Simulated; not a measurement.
# Geometry relaxation, with input and output: InSe (part 1 of 2)

- system: InSe (slab, 4 atoms in the cell)
- method: DFT PBE+D3(BJ), scalar-relativistic, plane waves, PAW, no spin polarisation

The structure derives from a Materials Project entry. It belongs to a series of runs on one base structure; here: biaxial strain -0.020, atoms relaxed. Figures and captions count atoms from 1; the log counts them from 0 in places.

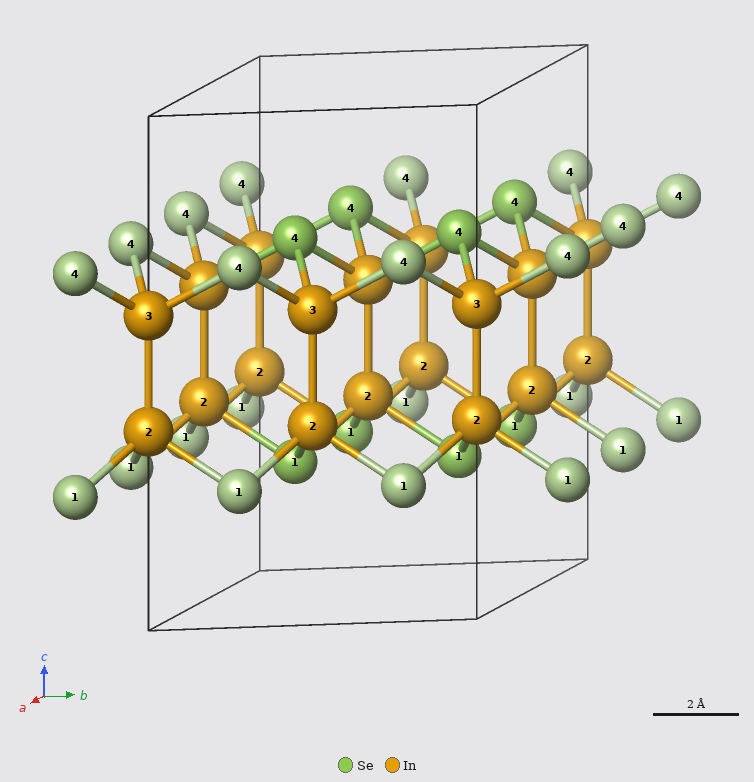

The input geometry (ball-and-stick view of the 2 × 2 repeat of the cell, with the vacuum cut short, seen slightly off an axis; neighbours outside the cell are drawn fainter; atoms are numbered from 1 in the order of the input). An atom can appear more than once, as a periodic image. Near neighbours in the periodic cell (some may lie outside the picture): Se has 3 In at 2.62 Å; In has 1 In at 2.79 Å and 3 Se at 2.62 Å.

The input:
```yaml
crystal:
  lattice:
    - [3.9460994272, 0.0, 0.0]
    - [-1.9730497136, 3.4174223498, 0.0]
    - [0.0, 0.0, 36.7225699388]
  atoms:
    - { symbol: Se, position: [0.3333333333, 0.6666666667, 0.426673512] }
    - { symbol: In, position: [0.0, 0.0, 0.4619505938] }
    - { symbol: In, position: [0.0, 0.0, 0.5380494062] }
    - { symbol: Se, position: [0.3333333333, 0.6666666667, 0.573326488] }
  periodic: [true, true, false]
basis:
  ecutwfc: 420
kpoints:
  mp_grid: { grid: [12, 12, 1] }
  band_path:
    path:
      - [0, 0, 0]
      - [0.5, 0, 0]
      - [0.3333333333333, 0.3333333333333, 0]
      - [0, 0, 0]
    npoints: 8
hamiltonian:
  xc: pbe
  dispersion: d3bj
scf:
  occupations: { method: gaussian, width: 0.02 }
output:
  forces: true
  stress: true
  eigenvalues: true
  write_density: true
  write_potential: true
  elf: true
  volumetric_format: npy
relax:
  adjacent_minimum: "off"
  f_tol: 0.01
  max_steps: 40
```

Machine: 2 threads of Arm Neoverse V1, 24 GiB of memory available, shared host.

Launched with:
```bash
dft run input.yaml --threads 2 --pin off --max-ram 5120MiB --backend cpu --events-out ev --progress --plain --runs-dir out
```

Output:
```
Warning: output.stress: scf.convergence.dr2_threshold = 1e-7 eV (the SCF's general default) is looser than the 4e-10 eV advised for a printed stress (1e-10 eV for each atom of the cell: 4). What an SCF threshold leaves in a stress goes as its square root, and in the free energy as the threshold itself, and one threshold admits the most on a small cell: of the crystals measured, under no hybrid functional and no lock of the moments, on runs that ended without the residual-converged pass, on stresses that held no estimate of that error, the worst erred by over 100 MPa in a component at 1e-7 eV an atom and by under 5 at 1e-10. Every solve of this run answers to scf.convergence.dr2_threshold, and the tensor of one is reported: a single SCF on the reported geometry and on this run's grids (its basis.xc_grid and basis.ecutrho_ratio typed), with scf.convergence.dr2_threshold at 4e-10 eV or tighter, prints it and tightens no other solve. Else set scf.convergence.dr2_threshold to 4e-10 eV or tighter. The threshold is an SCF's pass mark: one that does not reach it within its budget of iterations ends unconverged, or closes short of it on a stop that the run arms, and scf.convergence.dr2_threshold's page says what that costs each kind of run
Engine: dft, aarch64-unknown-linux-gnu
Pseudopotentials: kind: paw
Pseudopotential: Se, paw, valence charge 16, recommended cutoff 420 eV (normal), Se.paw
Pseudopotential: In, paw, valence charge 13, recommended cutoff 420 eV (normal), In.paw
Functional definition: PBE
  parameter kappa = 0.804
  parameter beta = 0.06672455060314922
  exchange = pbe_x(kappa = kappa, mu = beta*pi^2/3)
  correlation = pbe_c(beta = beta)
Crystal: 4 atoms, lattice volume = 495.222 Å³
Basis set: ecut = 420 eV, 9795 PW (Γ), exchange–correlation on 54×54×500 points (8 copies of the dense FFT grid, shifted against one another)
Bands: 35, of which v1, the nominal top of the filled ones, is band 29 counted from 1 (28 counted from 0)
Symmetry: 12 space group operations
Space group: P-6m2 (ITA 187), of the structure as read, at distance tolerance 7.9e-5 Å
k-points: 19 of 144 (time reversal used)
Non-local potential: Se, projectors of the file, l = 0: 2, l = 1: 2, l = 2: 3, l = 3: 1
Non-local potential: In, projectors of the file, l = 0: 2, l = 1: 2, l = 2: 2, l = 3: 2
PAW form: soft (Blöchl's): semilocal exchange-correlation on the pseudo side does not see the compensation charge
PAW one-centre angular grid: Se, 590 points (default); XC on 64 Gauss nodes
PAW one-centre angular grid: In, 590 points (default); XC on 64 Gauss nodes
Initial density: superposition of atomic densities (neutral atoms: chi_scale 0, normalization atom), corrected by the library's trained network
Initial wavefunctions: pseudopotential atomic-orbital guess
Functional: x = pbe(κ = 0.804, μ = 0.2195149727645171), c = pbe(β = 0.06672455060314922)
SCF iter   1: F=—  HF=-22136.775782 eV  |F-HF|=—  |Δ(HF+E_count)|=         —  Δρ=1.11e-3  dr2=1.69e-2  ethr=1.77e-3  ⟨swp⟩=14.4  Hψ=4145  notcnv=0
preconditioner: auto → Resta (q_TF=auto, 1.908 Å⁻¹)  ε∞=1.5  [insulator: Δε(μ)=1.881 eV  Ē_g=13.969 eV  σ=0.020 eV  W_gap=1.00  n_scr=52 (ndim 8)  ℏωp=10.3 eV  f_vac=0.755  D(μ)=0.00/eV (n_scr^D=0)  ε∞_Penn≈1.5  vacuum switching on, ρ_ref=1.4e-2 e/Å³]
SCF iter   2: F=—  HF=-22136.775107 eV  |F-HF|=—  |Δ(HF+E_count)|=   6.75e-4  Δρ=5.76e-4  dr2=9.85e-3  ethr=2.91e-5  ⟨swp⟩=4.3  Hψ=1569  notcnv=0  defer=24
SCF iter   3: F=—  HF=-22136.773434 eV  |F-HF|=—  |Δ(HF+E_count)|=   1.67e-3  Δρ=2.66e-4  dr2=3.87e-4  ethr=1.70e-5  ⟨swp⟩=3.1  Hψ=873  notcnv=0  defer=24
SCF iter   4: F=—  HF=-22136.773650 eV  |F-HF|=—  |Δ(HF+E_count)|=   2.15e-4  Δρ=1.05e-4  dr2=5.23e-5  ethr=6.67e-7  ⟨swp⟩=3.1  Hψ=1290  notcnv=0  defer=24
SCF iter   5: F=—  HF=-22136.773660 eV  |F-HF|=—  |Δ(HF+E_count)|=   1.03e-5  Δρ=3.68e-5  dr2=5.17e-6  ethr=9.02e-8  ⟨swp⟩=2.6  Hψ=1112  notcnv=0  defer=24
SCF iter   6: F=-22136.773668 eV  HF=-22136.773668 eV  |F-HF|=1.68e-7  |Δ(HF+E_count)|=   8.00e-6  Δρ=6.33e-6  dr2=2.16e-7  ethr=4.31e-9  ⟨swp⟩=24.8  Hψ=8135  notcnv=0
SCF 1 converged in 6 iterations: F = -22136.773668 eV  dr2 = 2.16e-7
  greatest PAW one-centre occupation: 1.000 electrons in one spin orbital (limit 2), on the Se atom at site 3 (counted from 0), in its partial waves of l = 2
relax step   1: F+E_penalty+E_count = -22136.77366802 eV  Δ(F+E_penalty+E_count) = +0.000e0 eV  max|allowed force component| = 3.332e-1 eV/Å  Δτ_max = 0.0000 Å  (6 SCF iters, dr2 threshold 2.50e-6 eV, accepted)
Initial density: handed on by an earlier stage of this run
Initial wavefunctions: those handed on with the density
iter 1 solved again at ethr=6.39e-5 eV; its pass at ethr=3.10e-3 eV (dr2=3.71e-2 eV) is discarded
SCF iter   1: F=—  HF=-22136.773437 eV  |F-HF|=—  |Δ(HF+E_count)|=         —  Δρ=1.51e-3  dr2=3.25e-2  ethr=6.39e-5  ⟨swp⟩=3.0  Hψ=2546  notcnv=0  defer=24
preconditioner: auto → Resta (q_TF=auto, 1.908 Å⁻¹)  ε∞=1.6  [insulator: Δε(μ)=1.987 eV  Ē_g=13.795 eV  σ=0.020 eV  W_gap=1.00  n_scr=52 (ndim 8)  ℏωp=10.3 eV  f_vac=0.750  D(μ)=0.00/eV (n_scr^D=0)  ε∞_Penn≈1.6  vacuum switching on, ρ_ref=1.4e-2 e/Å³]
SCF iter   2: F=—  HF=-22136.770247 eV  |F-HF|=—  |Δ(HF+E_count)|=   3.19e-3  Δρ=1.04e-3  dr2=2.06e-2  ethr=5.60e-5  ⟨swp⟩=4.5  Hψ=1265  notcnv=0  defer=24
SCF iter   3: F=—  HF=-22136.767050 eV  |F-HF|=—  |Δ(HF+E_count)|=   3.20e-3  Δρ=5.24e-4  dr2=1.95e-3  ethr=3.55e-5  ⟨swp⟩=3.6  Hψ=967  notcnv=0  defer=24
SCF iter   4: F=—  HF=-22136.766706 eV  |F-HF|=—  |Δ(HF+E_count)|=   3.44e-4  Δρ=1.41e-4  dr2=1.03e-4  ethr=3.35e-6  ⟨swp⟩=2.7  Hψ=1158  notcnv=0  defer=24
SCF iter   5: F=—  HF=-22136.766735 eV  |F-HF|=—  |Δ(HF+E_count)|=   2.89e-5  Δρ=4.72e-5  dr2=7.29e-6  ethr=1.78e-7  ⟨swp⟩=3.0  Hψ=1286  notcnv=0  defer=24
iter 6 did not close the SCF: its close was put off until two iterations running show no level that it waits for move by more than its bar (scf_convergence_deferred on its scf_iter line)
SCF iter   6: F=-22136.766736 eV  HF=-22136.766737 eV  |F-HF|=1.01e-6  |Δ(HF+E_count)|=   1.90e-6  Δρ=9.53e-6  dr2=8.20e-7  ethr=1.20e-8  ⟨swp⟩=26.6  Hψ=8351  notcnv=0
iter 7 did not close the SCF: its close was put off until two iterations running show no level that it waits for move by more than its bar (scf_convergence_deferred on its scf_iter line)
SCF iter   7: F=-22136.766737 eV  HF=-22136.766737 eV  |F-HF|=4.84e-8  |Δ(HF+E_count)|=   3.18e-7  Δρ=3.78e-6  dr2=9.85e-8  ethr=1.41e-9  ⟨swp⟩=11.6  Hψ=5701  notcnv=0
SCF iter   8: F=-22136.766737 eV  HF=-22136.766737 eV  |F-HF|=7.00e-9  |Δ(HF+E_count)|=   2.00e-8  Δρ=8.29e-7  dr2=2.09e-9  ethr=1.70e-10  ⟨swp⟩=9.7  Hψ=4939  notcnv=0
SCF 2 converged in 8 iterations: F = -22136.766737 eV  dr2 = 2.09e-9
relax step   2: F+E_penalty+E_count = -22136.76673674 eV  Δ(F+E_penalty+E_count) = +6.931e-3 eV  max|allowed force component| = 4.355e-1 eV/Å  Δτ_max = 0.0888 Å  (8 SCF iters, dr2 threshold 6.94e-6 eV, rejected (line search))
SCF iter   1: F=—  HF=-22136.789853 eV  |F-HF|=—  |Δ(HF+E_count)|=         —  Δρ=8.39e-4  dr2=1.01e-2  ethr=1.65e-4  ⟨swp⟩=5.3  Hψ=1597  notcnv=0  defer=24
preconditioner: auto → Resta (q_TF=auto, 1.908 Å⁻¹)  ε∞=1.5  [insulator: Δε(μ)=1.978 eV  Ē_g=13.907 eV  σ=0.020 eV  W_gap=1.00  n_scr=52 (ndim 8)  ℏωp=10.3 eV  f_vac=0.753  D(μ)=0.00/eV (n_scr^D=0)  ε∞_Penn≈1.5  vacuum switching on, ρ_ref=1.4e-2 e/Å³]
SCF iter   2: F=—  HF=-22136.788567 eV  |F-HF|=—  |Δ(HF+E_count)|=   1.29e-3  Δρ=5.73e-4  dr2=5.62e-3  ethr=1.74e-5  ⟨swp⟩=4.7  Hψ=1500  notcnv=0  defer=24
SCF iter   3: F=—  HF=-22136.787647 eV  |F-HF|=—  |Δ(HF+E_count)|=   9.21e-4  Δρ=2.79e-4  dr2=5.58e-4  ethr=9.69e-6  ⟨swp⟩=3.2  Hψ=945  notcnv=0  defer=24
SCF iter   4: F=—  HF=-22136.787549 eV  |F-HF|=—  |Δ(HF+E_count)|=   9.76e-5  Δρ=7.52e-5  dr2=2.95e-5  ethr=9.61e-7  ⟨swp⟩=2.8  Hψ=1071  notcnv=0  defer=24
SCF iter   5: F=—  HF=-22136.787563 eV  |F-HF|=—  |Δ(HF+E_count)|=   1.45e-5  Δρ=2.16e-5  dr2=1.49e-6  ethr=5.09e-8  ⟨swp⟩=3.2  Hψ=1275  notcnv=0  defer=24
iter 6 did not close the SCF: its close was put off until two iterations running show no level that it waits for move by more than its bar (scf_convergence_deferred on its scf_iter line)
SCF iter   6: F=-22136.787564 eV  HF=-22136.787564 eV  |F-HF|=5.32e-8  |Δ(HF+E_count)|=   6.81e-7  Δρ=3.61e-6  dr2=9.83e-8  ethr=1.72e-10  ⟨swp⟩=22.7  Hψ=7556  notcnv=0
iter 7 did not close the SCF: its close was put off until two iterations running show no level that it waits for move by more than its bar (scf_convergence_deferred on its scf_iter line)
SCF iter   7: F=-22136.787564 eV  HF=-22136.787564 eV  |F-HF|=3.46e-9  |Δ(HF+E_count)|=   9.38e-9  Δρ=1.01e-6  dr2=6.39e-9  ethr=1.69e-10  ⟨swp⟩=10.0  Hψ=5037  notcnv=0
SCF iter   8: F=-22136.787564 eV  HF=-22136.787564 eV  |F-HF|=8.22e-10  |Δ(HF+E_count)|=   5.10e-9  Δρ=3.64e-7  dr2=4.63e-10  ethr=1.10e-11  ⟨swp⟩=8.6  Hψ=4710  notcnv=0
SCF 3 converged in 8 iterations: F = -22136.787564 eV  dr2 = 4.63e-10
  greatest PAW one-centre occupation: 1.000 electrons in one spin orbital (limit 2), on the Se atom at site 0 (counted from 0), in its partial waves of l = 2
relax step   3: F+E_penalty+E_count = -22136.78756418 eV  Δ(F+E_penalty+E_count) = -1.390e-2 eV  max|allowed force component| = 4.163e-2 eV/Å  Δτ_max = 0.0412 Å  (8 SCF iters, accepted)
SCF iter   1: F=—  HF=-22136.787645 eV  |F-HF|=—  |Δ(HF+E_count)|=         —  Δρ=3.86e-5  dr2=1.13e-5  ethr=1.87e-7  ⟨swp⟩=3.0  Hψ=1528  notcnv=0  defer=24
preconditioner: auto → Resta (q_TF=auto, 1.908 Å⁻¹)  ε∞=1.5  [insulator: Δε(μ)=1.971 eV  Ē_g=13.893 eV  σ=0.020 eV  W_gap=1.00  n_scr=52 (ndim 8)  ℏωp=10.3 eV  f_vac=0.753  D(μ)=0.00/eV (n_scr^D=0)  ε∞_Penn≈1.5  vacuum switching on, ρ_ref=1.4e-2 e/Å³]
SCF iter   2: F=—  HF=-22136.787654 eV  |F-HF|=—  |Δ(HF+E_count)|=   8.85e-6  Δρ=2.28e-5  dr2=4.88e-6  ethr=1.95e-8  ⟨swp⟩=3.1  Hψ=1139  notcnv=0  defer=24
SCF iter   3: F=—  HF=-22136.787653 eV  |F-HF|=—  |Δ(HF+E_count)|=   7.57e-7  Δρ=1.01e-5  dr2=1.31e-6  ethr=8.42e-9  ⟨swp⟩=2.8  Hψ=962  notcnv=0  defer=24
SCF iter   4: F=—  HF=-22136.787653 eV  |F-HF|=—  |Δ(HF+E_count)|=   2.00e-7  Δρ=4.47e-6  dr2=1.95e-7  ethr=2.26e-9  ⟨swp⟩=2.1  Hψ=793  notcnv=0  defer=24
SCF iter   5: F=-22136.787653 eV  HF=-22136.787653 eV  |F-HF|=1.22e-9  |Δ(HF+E_count)|=   2.20e-8  Δρ=1.05e-6  dr2=8.79e-9  ethr=1.87e-10  ⟨swp⟩=19.1  Hψ=6123  notcnv=0
SCF 4 converged in 5 iterations: F = -22136.787653 eV  dr2 = 8.79e-9
relax step   4: F+E_penalty+E_count = -22136.78765307 eV  Δ(F+E_penalty+E_count) = -8.889e-5 eV  max|allowed force component| = 1.360e-2 eV/Å  Δτ_max = 0.0013 Å  (5 SCF iters, dr2 threshold 1.08e-7 eV, accepted)
SCF iter   1: F=—  HF=-22136.787637 eV  |F-HF|=—  |Δ(HF+E_count)|=         —  Δρ=3.08e-5  dr2=2.15e-6  ethr=1.24e-7  ⟨swp⟩=3.1  Hψ=1524  notcnv=0  defer=24
preconditioner: auto → Resta (q_TF=auto, 1.908 Å⁻¹)  ε∞=1.5  [insulator: Δε(μ)=1.973 eV  Ē_g=13.893 eV  σ=0.020 eV  W_gap=1.00  n_scr=52 (ndim 8)  ℏωp=10.3 eV  f_vac=0.753  D(μ)=0.00/eV (n_scr^D=0)  ε∞_Penn≈1.5  vacuum switching on, ρ_ref=1.4e-2 e/Å³]
SCF iter   2: F=—  HF=-22136.787667 eV  |F-HF|=—  |Δ(HF+E_count)|=   2.99e-5  Δρ=1.33e-5  dr2=5.58e-7  ethr=3.71e-9  ⟨swp⟩=2.9  Hψ=1247  notcnv=0  defer=24
SCF iter   3: F=—  HF=-22136.787667 eV  |F-HF|=—  |Δ(HF+E_count)|=   8.50e-8  Δρ=6.07e-6  dr2=6.73e-7  ethr=9.63e-10  ⟨swp⟩=2.7  Hψ=1036  notcnv=0  defer=24
SCF iter   4: F=-22136.787667 eV  HF=-22136.787667 eV  |F-HF|=3.03e-9  |Δ(HF+E_count)|=   9.33e-8  Δρ=1.26e-6  dr2=1.16e-8  ethr=1.72e-10  ⟨swp⟩=16.9  Hψ=6533  notcnv=0
SCF 5 converged in 4 iterations: F = -22136.787667 eV  dr2 = 1.16e-8
relax step   5: F+E_penalty+E_count = -22136.78766662 eV  Δ(F+E_penalty+E_count) = -1.355e-5 eV  max|allowed force component| = 4.312e-4 eV/Å  Δτ_max = 0.0011 Å  (4 SCF iters, accepted)
```

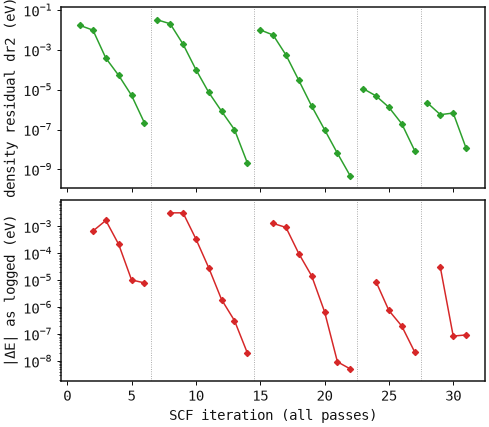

Convergence of the self-consistent field: density residual dr2 and size of the energy change against the SCF iteration. The dotted lines part the SCF passes of the relaxation: geometry steps, rejected trials and re-solves on a re-selected basis. The 5 passes take 4 to 8 iterations each, 31 in all.

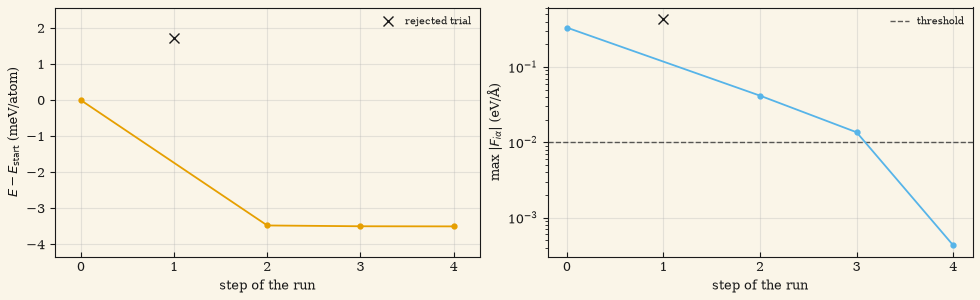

Progress of the relaxation, step by step (the first geometry is step 0 here and step 1 in the log).

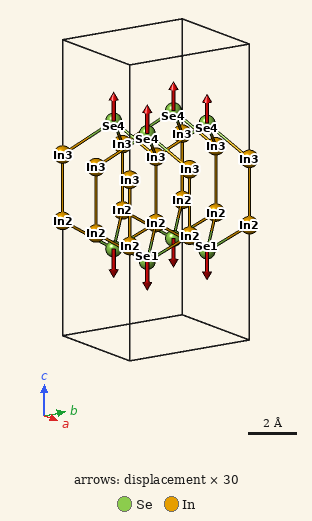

The starting structure with the displacements as red arrows, magnified 30 times (ball-and-stick view of the 2 × 2 repeat of the cell, with the vacuum cut short, seen slightly off an axis). The energy falls by 3.5 meV per atom in 4 geometry steps. The largest force component goes from 0.33 to 0.00043 eV/Å. The line search rejected the trial step at point 1 (counted from 0) and went back. The largest moves, 0.041 Å, are those of Se1 and Se4. By element the largest moves are Se 0.041 Å, In 0.003 Å. The lattice vectors keep their values. Distances before and after: In3–Se4 2.621 → 2.643 Å, In2–In3 2.795 → 2.789 Å. (Atoms are counted from 1 in the order of the input.)

The PBE+D3(BJ) relaxation behind this (4 atoms in its input) needed 1.8 min of wall time on 2 threads of Arm Neoverse V1. The machine was shared with other jobs. The program was a development build.
